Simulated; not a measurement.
## Single-point calculation, with input and output: C

- system: C (P6₃/mmc, 4 atoms in the cell)
- method: DFT, PBE, plane waves, PAW, spin-polarised

The structure was made by swapping elements on the sites of another compound; it need not be a known phase. Figures and captions count atoms from 1; the log counts them from 0 in places.

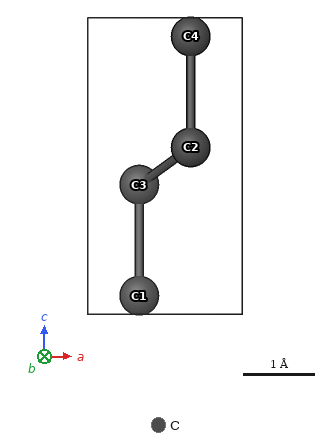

The structure as given in the input (ball-and-stick view of the cell of the calculation, along the b axis; atoms are numbered from 1 in the order of the input).

Results in brief:

- outcome: converged
- space group (tolerance 0.01 Å): P6₃/mmc (194)
- electrons treated: 16
- free energy: −1003.1334 eV
- Fermi energy: 15.159 eV
- gap on the k-point mesh: 3.35 eV
- net moment of the cell: 0.00 μB
- integrated absolute moment: 0.00 μB
- pressure: 0.00 GPa
- largest force (length of the vector): under 0.001 eV/Å
- hardware: 1 thread of Intel Xeon (Granite Rapids), 96 GiB of memory available, shared host
- wall time: 0.73 s
- peak memory: 0.3 GiB

Remarks:

Settings chosen away from the usual ones: magnetization set to {"spin_polarized": true}. The program warns: spin is on but no starting moments are given.

The input:
```yaml
crystal:
  lattice:
    - [2.5116152075, 0.0, 0.0]
    - [-1.2558076038, 2.1751225742, 0.0]
    - [0.0, 0.0, 4.1801785046]
  atoms:
    - { symbol: C, position: [0.3333333333, 0.6666666667, 0.0627306639] }
    - { symbol: C, position: [0.6666666667, 0.3333333333, 0.5627306639] }
    - { symbol: C, position: [0.3333333333, 0.6666666667, 0.4372693361] }
    - { symbol: C, position: [0.6666666667, 0.3333333333, 0.9372693361] }
basis:
  ecutwfc: 420
kpoints:
  mp_grid: { grid: [12, 12, 6] }
hamiltonian:
  xc: pbe
scf:
  occupations: { method: gaussian, width: 0.02 }
output:
  forces: true
  eigenvalues: true
  stress: true
magnetization:
  spin_polarized: true
```

Launch command:
```bash
dft run input.yaml --threads 1 --pin off --max-ram 2560MiB --backend cpu --events-out ev --progress --plain --runs-dir out
```

What the program printed:
```
Engine: dft, x86_64-unknown-linux-gnu
Pseudopotentials: kind: paw
Pseudopotential: C, paw, valence charge 4, recommended cutoff 420 eV (normal), C.paw
Functional definition: PBE
  parameter kappa = 0.804
  parameter beta = 0.06672455060314922
  exchange = pbe_x(kappa = kappa, mu = beta*pi^2/3)
  correlation = pbe_c(beta = beta)
Crystal: 4 atoms, lattice volume = 22.837 Å³
Basis set: ecut = 420 eV, 427 PW (Γ), exchange–correlation on 36×36×60 points (8 copies of the dense FFT grid, shifted against one another)
Bands: 12, of which v1, the nominal top of the filled ones, is band 8 counted from 1 (7 counted from 0)
Symmetry: 24 space group operations
Space group: P63/mmc (ITA 194), of the structure as read, at distance tolerance 2.8e-5 Å
k-points: 76 of 864
Non-local potential: C, projectors of the file, l = 0: 2, l = 1: 2, l = 2: 1
PAW form: soft (Blöchl's): semilocal exchange-correlation on the pseudo side does not see the compensation charge
PAW one-centre angular grid: C, 110 points (default); XC on 64 Gauss nodes
Initial density: superposition of atomic densities (chi_scale 0.1, normalization cell)
Initial wavefunctions: pseudopotential atomic-orbital guess
Functional: x = pbe(κ = 0.804, μ = 0.2195149727645171), c = pbe(β = 0.06672455060314922)
SCF iter   1: F=—  HF=-1004.144916 eV  |F-HF|=—  |Δ(HF+E_count)|=         —  Δρ=6.93e-2 (↑6.93e-2 ↓6.93e-2)  dr2=3.15e0  dr2_m=0.00e0  M=0.000 μB ∫|m|=0.000 μB  β_m=0.30  ethr=3.10e-3  ⟨swp⟩=5.5  Hψ=4991  notcnv=0
preconditioner: auto → none  [insulator: Δε(μ)=4.444 eV  Ē_g=17.010 eV  σ=0.020 eV  W_gap=1.00  n_scr=2 (ndim 8)  ℏωp=31.1 eV  f_vac=0.000  D(μ)=0.00/eV (n_scr^D=0)  ε∞_Penn≈4.3]
SCF iter   2: F=—  HF=-1003.459404 eV  |F-HF|=—  |Δ(HF+E_count)|=   6.86e-1  Δρ=4.40e-2 (↑4.40e-2 ↓4.40e-2)  dr2=1.22e0  dr2_m=0.00e0  M=0.000 μB ∫|m|=0.000 μB  β_m=0.55  ethr=3.10e-3  ⟨swp⟩=2.9  Hψ=2371  notcnv=0
SCF iter   3: F=—  HF=-1003.131201 eV  |F-HF|=—  |Δ(HF+E_count)|=   3.28e-1  Δρ=3.65e-3 (↑3.65e-3 ↓3.65e-3)  dr2=3.74e-3  dr2_m=0.00e0  M=0.000 μB ∫|m|=0.000 μB  β_m=0.72  ethr=3.10e-3  ⟨swp⟩=2.0  Hψ=1825  notcnv=0
SCF iter   4: F=—  HF=-1003.133365 eV  |F-HF|=—  |Δ(HF+E_count)|=   2.16e-3  Δρ=3.54e-4 (↑3.54e-4 ↓3.54e-4)  dr2=3.73e-5  dr2_m=0.00e0  M=0.000 μB ∫|m|=0.000 μB  β_m=0.86  ethr=2.34e-5  ⟨swp⟩=3.0  Hψ=1834  notcnv=0
SCF iter   5: F=—  HF=-1003.133413 eV  |F-HF|=—  |Δ(HF+E_count)|=   4.82e-5  Δρ=1.88e-5 (↑1.88e-5 ↓1.88e-5)  dr2=8.91e-8  dr2_m=0.00e0  M=0.000 μB ∫|m|=0.000 μB  β_m=0.90  ethr=2.33e-7  ⟨swp⟩=2.2  Hψ=1463  notcnv=0
SCF iter   6: F=-1003.133413 eV  HF=-1003.133413 eV  |F-HF|=1.60e-9  |Δ(HF+E_count)|=   2.18e-7  Δρ=2.58e-6 (↑2.58e-6 ↓2.58e-6)  dr2=2.90e-9  dr2_m=0.00e0  M=0.000 μB ∫|m|=0.000 μB  ethr=5.57e-10  ⟨swp⟩=2.3  Hψ=3248  notcnv=0
SCF 1 converged in 6 iterations: F = -1003.133413 eV  dr2 = 2.90e-9
  greatest PAW one-centre occupation: 0.644 electrons in one spin orbital (limit 2), on the C atom at site 3 (counted from 0), in its partial waves of l = 0
SCF converged after 6 iterations
Magnetization: 0.0000 μB (8.0000 up, 8.0000 down)
Absolute magnetization: 0.0000 μB (∫|ρ↑−ρ↓|)
Spin contamination: 0.0000 ħ² per cell (⟨S²⟩ above its minimum at these occupations)
Per-site moments (μB) at R_I (Å): [(0.0, 0.6360778848290006), (0.0, 0.6360778848290006), (0.0, 0.6360778848290006), (0.0, 0.6360778848290006)]
Free energy (F): -1003.133413 eV
Harris-Foulkes:  -1003.133413 eV  (|F-HF|=1.60e-9)
Internal energy: -1003.133413 eV  (E = F + TS)
E sigma→0 (E₀):  -1003.133413 eV
Fermi energy:    15.159305 eV
--- Per-component energies (eV) ---
  E_band       = 68.189312
  E_kinetic    = 368.246908
  E_local      = -247.581324  (includes V_loc(G=0)·N_el)
  E_nonlocal   = 106.561586
  E_hartree    = 54.588116
  E_xc         = -194.679479
  E_vxc        = -241.675693  (∫ρ·V_xc dr)
  E_paw        = -396.797210  (= ΣΔE_a)
  E_vpaw       = -26.538289  (= ΣTr[D̂ρ^β])
  E_aug_tail   = 0.000034  (compensation charges beyond the density's cutoff)
  E_ewald      = -693.472044
  E_smearing   = -0.000000  (= −TS)
  E_closure    = 0.000000  (closes the sum)
  Σ components = -1003.133413   (vs F -1003.133413, Δ=0.00e0)
--- Forces (eV/Å), atoms counted from 1 ---
  atom   1  C      0.00000000    -0.00000000     0.00000889
  atom   2  C     -0.00000000    -0.00000000     0.00000889
  atom   3  C      0.00000000     0.00000000    -0.00000889
  atom   4  C     -0.00000000     0.00000000    -0.00000889
  max |Σ_I F_I| component: 4.16e-17 eV/Å
--- Stress (GPa, compression-positive) ---
       -0.029916       0.000000       0.000000
        0.000000      -0.029916       0.000000
        0.000000       0.000000       0.062140
  P = ⅓ Tr σ = 0.0008 GPa (0.008 kbar)
--- Band table (eV; the first three rows and the last of 152) ---
  k-point 0 ↑: bands = ["-8.2153", "-2.6754", "-0.1323", "10.4145", "10.4145", "13.0101", "13.4821", "13.4821", "18.4521", "18.4521", "18.8192", "21.5177"]
  k-point 1 ↑: bands = ["-8.0285", "-3.7699", "1.2795", "10.5607", "10.5607", "11.8106", "13.1590", "13.1590", "18.8055", "18.8055", "19.4769", "21.4908"]
  k-point 2 ↑: bands = ["-7.4704", "-5.2881", "3.7317", "9.2989", "10.9856", "10.9856", "12.4326", "12.4326", "19.6560", "19.6560", "20.4621", "21.3778"]
  k-point 75 ↓: bands = ["-0.0749", "-0.0749", "1.0370", "1.0370", "4.0239", "4.0239", "9.2082", "9.2082", "20.8646", "20.8646", "22.5434", "22.5434"]
```

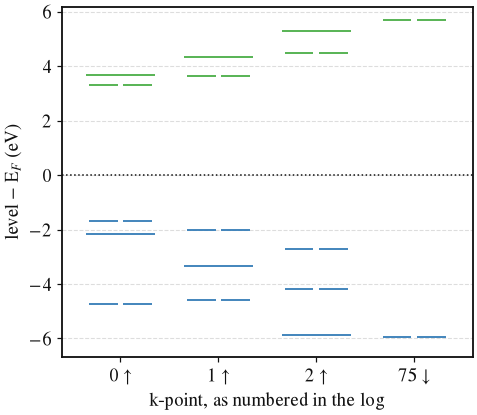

Kohn–Sham levels near the Fermi level (dotted) at the few k-points that the log prints; levels within 0.02 eV of each other stand side by side. Among these points the highest filled and lowest empty levels are 4.97 eV apart; the gap on the full mesh, 3.35 eV, has an edge at a point that isn't printed.
